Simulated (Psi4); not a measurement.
# CHFO (SMILES O=CF) at B3LYP/def2-TZVPP

Aim: the vertical ionisation energy of CHFO at B3LYP/def2-TZVPP, from 2 runs. 

Program for the calculation: Psi4 1.11.

1 further run of the same task is left out (set aside as unsound or not needed).

**Experimental background.**

From NIST CCCBDB, for the gas: dipole moment 2.02 D.

The runs below are set against these values where they give the same quantity.

## (1) Starting point

CHFO: 4 atoms, total charge 0, spin state singlet. As SMILES, `O=CF`. The coordinates come from a PBE0-D4/def2-TZVP relaxation.

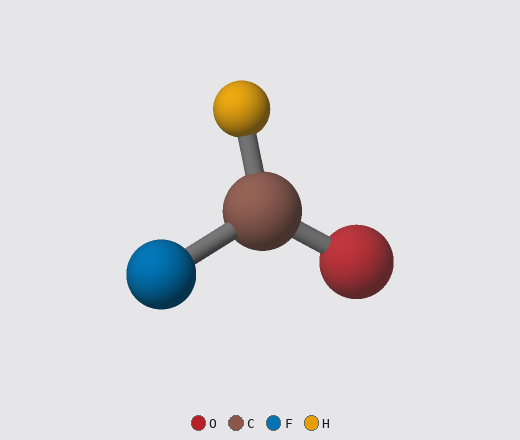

Viewed from a chosen angle; oxygen red, carbon brown, fluorine blue, hydrogen amber.

## (2) Energy and gradient at B3LYP/def2-TZVPP

chfo.xyz reads:

```xyz
4
CHFO
O     -0.889340     0.201180     0.827740
C     -0.046400     0.067520     0.021620
F      0.585200    -1.091810    -0.181820
H      0.350540     0.823120    -0.667550
```

run.py reads:

```python
import psi4

psi4.set_memory('2200 MB')
psi4.set_num_threads(1)
psi4.core.set_output_file('chfo.out', False)

with open('chfo.xyz') as f:
    atoms = ''.join(f.readlines()[2:])
mol = psi4.geometry('0 1\n' + atoms + 'symmetry c1\nno_reorient\nno_com')

options = {'basis': 'def2-TZVPP', 'puream': True, 'e_convergence': 1e-09, 'd_convergence': 1e-08, 'scf_type': 'pk', 'dft_radial_points': 99, 'dft_spherical_points': 590}
psi4.set_options(options)

E, wfn = psi4.gradient("b3lyp", molecule=mol, return_wfn=True)
psi4.oeprop(wfn, "QUADRUPOLE", "MULLIKEN_CHARGES", "WIBERG_LOWDIN_INDICES")
print('gradient / Eh bohr^-1')
print(E.np.round(6))
print(f'energy = {wfn.energy():.10f} Eh')
```

Started as:

```sh
$ python run.py
```

chfo.out:

```text
[...]
  Running in c1 symmetry.
[...]
  Nuclear repulsion =   67.665503781209750
[...]
  Multiplicity = 1
[...]
  Nalpha       = 12
  Nbeta        = 12
[...]
    Number of basis functions: 107
[...]
   @RKS iter   1:  -213.72974411888609   -2.67958e-01   5.91480e-03 ADIIS/DIIS
[...]
   @RKS iter  11:  -213.86682205877901   -2.07478e-12   1.93077e-09 DIIS
[...]
    Orbital Energies [Eh]
    ---------------------
    Doubly Occupied:
       1A    -24.729284     2A    -19.169347     3A    -10.355670
       4A     -1.273790     5A     -1.103371     6A     -0.675874
       7A     -0.583004     8A     -0.521748     9A     -0.514143
      10A     -0.432227    11A     -0.406098    12A     -0.340927
[...]
  @RKS Final Energy:  -213.86682205877901
   => Energetics <=
    Nuclear Repulsion Energy =             67.6655037812097504
    One-Electron Energy =                -428.4384574585862993
    Two-Electron Energy =                 166.9853024106494672
    DFT Exchange-Correlation Energy =     -20.0791707920518974
    Empirical Dispersion Energy =           0.0000000000000000
    VV10 Nonlocal Energy =                  0.0000000000000000
    Total Energy =                       -213.8668220587790074
[...]
  -Total Gradient:
     Atom            X                  Y                   Z
    ------   -----------------  -----------------  -----------------
       1        0.004134345774    -0.001000564289    -0.003823502865
       2       -0.000471925924    -0.007229185781     0.003214227837
       3       -0.004199076841     0.007296461670     0.001507853202
       4        0.000539865259     0.000921507223    -0.000897383176
[...]
 Multipole Moments:
 ------------------------------------------------------------------------------------
     Multipole            Electronic (a.u.)      Nuclear  (a.u.)        Total (a.u.)
 ------------------------------------------------------------------------------------
 L = 1.  Multiply by 2.5417464519 to convert [e a0] to [Debye]
 Dipole X            :          3.7782034           -3.3557379            0.4224655
 Dipole Y            :         13.6067237          -13.2065589            0.4001648
 Dipole Z            :         -8.9856392            8.4049538           -0.5806854
 Magnitude           :                                                    0.8220733
 L = 2.  Multiply by 1.3450342976 to convert [e a0^2] to [Debye ang]
 Quadrupole XX       :        -46.9550883           34.0870012          -12.8680871
 Quadrupole XY       :         25.6106259          -24.6830050            0.9276209
[...]
  Mulliken Charges: (a.u.)
   Center  Symbol    Alpha    Beta     Spin     Total
       1     O     4.09822  4.09822  0.00000 -0.19644
       2     C     2.87198  2.87198  0.00000  0.25603
       3     F     4.58239  4.58239  0.00000 -0.16479
       4     H     0.44740  0.44740  0.00000  0.10520
   Total alpha = 12.00000, Total beta = 12.00000, Total charge = -0.00000
  Wiberg Bond Indices using Orthogonal Lowdin Orbitals:
[...]
```

Standard output:

```text
gradient / Eh bohr^-1
[[ 0.004134 -0.001001 -0.003824]
 [-0.000472 -0.007229  0.003214]
 [-0.004199  0.007296  0.001508]
 [ 0.00054   0.000922 -0.000897]]
energy = -213.8668220588 Eh
```

It took 15 s on 1 thread of Intel Xeon 6975P-C (Granite Rapids), shared host; peak memory 0.77 GiB.

## (3) The doublet cation, same level

job.json reads:

```json
{
 "schema_name": "qcschema_input",
 "schema_version": 1,
 "molecule": {
  "schema_name": "qcschema_molecule",
  "schema_version": 2,
  "symbols": ["O", "C", "F", "H"],
  "geometry": [-1.68060903, 0.3801751, 1.5642019, -0.08768329, 0.12759431, 0.04085588, 1.10586773, -2.06322188, -0.34359, 0.6624246, 1.55547137, -1.26148667],
  "molecular_charge": 1,
  "molecular_multiplicity": 2,
  "fix_symmetry": "c1"
 },
 "driver": "gradient",
 "model": {
  "method": "b3lyp",
  "basis": "def2-TZVPP"
 },
 "keywords": {
  "reference": "uks",
  "puream": true,
  "e_convergence": 1e-09,
  "d_convergence": 1e-08,
  "scf_type": "pk",
  "dft_radial_points": 99,
  "dft_spherical_points": 590,
  "maxiter": 100,
  "scf_properties": ["WIBERG_LOWDIN_INDICES", "MAYER_INDICES", "QUADRUPOLE"]
 }
}
```

Started as:

```sh
$ psi4 --qcschema job.json -n 1 --memory 2200MB
```

stdout, cut to the lines that bear on the results:

```text
[...]
  Running in c1 symmetry.
[...]
  Nuclear repulsion =   67.665503844173571
[...]
  Multiplicity = 2
[...]
  Nalpha       = 12
  Nbeta        = 11
[...]
    Number of basis functions: 107
[...]
   @UKS iter   1:  -213.36757192341042    9.42143e-02   2.76551e-03 DIIS/ADIIS
[...]
   @UKS iter  14:  -213.40447894777361   -1.05160e-12   7.53797e-09 DIIS
[...]
   @S^2 Observed:                7.562636202E-01
[...]
  @UKS Final Energy:  -213.40447894777361
   => Energetics <=
    Nuclear Repulsion Energy =             67.6655038441735712
    One-Electron Energy =                -419.7901505342263135
    Two-Electron Energy =                 158.4760052147813099
    DFT Exchange-Correlation Energy =     -19.7558374725022112
    Empirical Dispersion Energy =           0.0000000000000000
    VV10 Nonlocal Energy =                  0.0000000000000000
    Total Energy =                       -213.4044789477736117
[...]
 Multipole Moments:
 ------------------------------------------------------------------------------------
     Multipole            Electronic (a.u.)      Nuclear  (a.u.)        Total (a.u.)
 ------------------------------------------------------------------------------------
 L = 1.  Multiply by 2.5417464519 to convert [e a0] to [Debye]
 Dipole X            :          0.2253800           -0.2277781           -0.0023981
 Dipole Y            :         -0.7504336            1.8022228            1.0517893
 Dipole Z            :          0.0547586           -0.4500990           -0.3953404
 Magnitude           :                                                    1.1236371
 L = 2.  Multiply by 1.3450342976 to convert [e a0^2] to [Debye ang]
 Quadrupole XX       :        -42.9938630           33.6199556           -9.3739074
 Quadrupole XY       :         26.7669415          -26.5466823            0.2202592
[...]
  -Total Gradient:
     Atom            X                  Y                   Z
    ------   -----------------  -----------------  -----------------
       1        0.046810241475    -0.011112650285    -0.043370109282
       2       -0.078977630582     0.064393126472     0.055911589105
       3        0.026513103451    -0.035926220680    -0.013358169793
       4        0.005657571017    -0.017365860777     0.000817740094
[...]
```

The result, in JSON:

```text
{
 "driver": "gradient",
 "model": {
  "method": "b3lyp",
  "basis": "def2-TZVPP"
 },
 "success": true,
 "return_result": [0.046810241475326586, -0.01111265028455933, -0.04337010928189622, -0.078977630581574, 0.06439312647221254, 0.055911589105375886, 0.026513103450637787, -0.035926220679786736, -0.013358169793411687, 0.005657571016903992, -0.01736586077696617, 0.0008177400941166424],
 "properties": {
  "calcinfo_nbasis": 107,
  "calcinfo_nmo": 107,
  "calcinfo_nalpha": 12,
  "calcinfo_nbeta": 11,
  "calcinfo_natom": 4,
  "nuclear_repulsion_energy": 67.66550384417357,
  "return_energy": -213.4044789477736,
  "return_gradient": [0.046810241475326586, -0.01111265028455933, -0.04337010928189622, -0.078977630581574, 0.06439312647221254, 0.055911589105375886, 0.026513103450637787, -0.035926220679786736, -0.013358169793411687, 0.005657571016903992, -0.01736586077696617, 0.0008177400941166424],
  "scf_one_electron_energy": -419.7901505342263,
  "scf_two_electron_energy": 158.4760052147813,
  "scf_xc_energy": -19.75583747250221,
  "scf_dipole_moment": [-0.002398140833486162, 1.0517892725685742, -0.3953403754970786],
  "scf_total_energy": -213.4044789477736,
  "scf_total_gradient": [0.046810241475326586, -0.01111265028455933, -0.04337010928189622, -0.078977630581574, 0.06439312647221254, 0.055911589105375886, 0.026513103450637787, -0.035926220679786736, -0.013358169793411687, 0.005657571016903992, -0.01736586077696617, 0.0008177400941166424],
  "scf_iterations": 14
 }
}
```

Run time: 22 s. Hardware: 1 thread of Intel Xeon 6975P-C (Granite Rapids), shared host; peak memory 0.78 GiB.

## (4) Summary of results

Level: B3LYP/def2-TZVPP.

| quantity | value |
| --- | --- |
| singlet CHFO: total energy | -213.86682 Eh |
| singlet CHFO: dipole moment | 2.09 D |
| singlet CHFO: HOMO energy | -9.28 eV |
| singlet CHFO: LUMO energy | -1.23 eV |
| singlet CHFO: HOMO–LUMO gap | 8.05 eV |
| singlet CHFO: largest force on an atom | 0.440 eV/Å |
| doublet cation: total energy | -213.40448 Eh |
| doublet cation: HOMO energy (highest over α and β) | -20.34 eV |
| doublet cation: LUMO energy (lowest over α and β) | -15.90 eV |
| doublet cation: ⟨S²⟩ | 0.756 |
| doublet cation: largest force on an atom | 5.977 eV/Å |
| vertical ionisation energy (to the doublet cation) | 12.581 eV |

What this shows: The vertical ionisation energy comes to 12.58 eV (1214 kJ/mol). The largest force (singlet CHFO) is 0.44 eV/Å: the shape isn't a stationary point for this species at this level. −ε(HOMO) before ionisation, 9.28 eV, is 3.30 eV below this ionisation energy. Mulliken charges (singlet CHFO) run from -0.20 on O1 to +0.26 on C2; they depend strongly on the basis. At B3LYP/def2-TZVPP: The measured dipole moment is 2.02 D (NIST CCCBDB); the computed value is 0.07 D (3 %) too high.
